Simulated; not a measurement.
# Fe: spin-wave dispersion

Fe in the orthorhombic space group Fmmm, a = 2.997 Å, b = 3.883 Å and c = 3.930 Å. Magnons computed with PBEsol, from exchange couplings between the atomic moments.

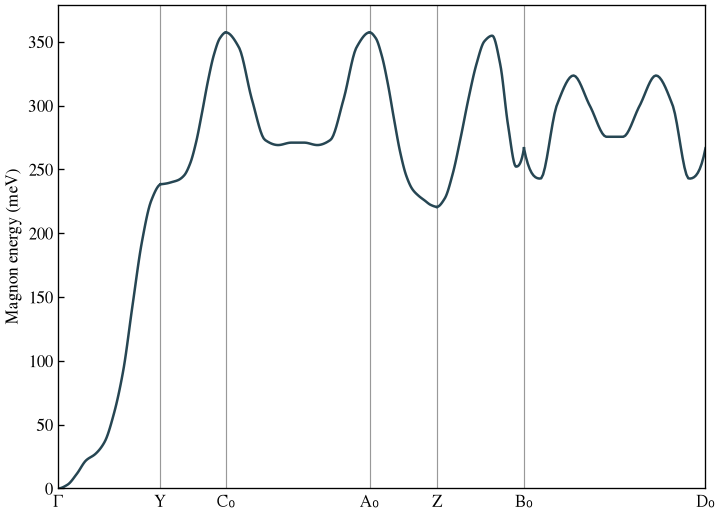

The order computed is ferromagnetic, with moments of 2.23 μB on Fe. It is the lowest of the few orders that were tried for this material, which needn't be the order found in nature. The one branch reaches up to 357.4 meV, at C₀ and A₀. From Γ towards Y the energy starts as the square of the wavevector, as it should in a ferromagnet. Spin–orbit coupling, which would open a small gap at Γ, and the damping by electron–hole excitations are left out. In a metal that damping can wash out the upper part of the spectrum.

Fe normally takes another structure (Im3̄m).

The underlying crystal structure is not the ambient form of Fe, or its cell was measured under non-ambient conditions.

The run (SCF, exchange couplings and bands, from a saved state, PBEsol, spin-polarised, Fe, 1 atom, k-mesh 16×16×16, cutoff 420 eV) took 3.3 min on 4 threads of Arm Neoverse V2, shared host. The earlier runs whose files it reads are not counted.
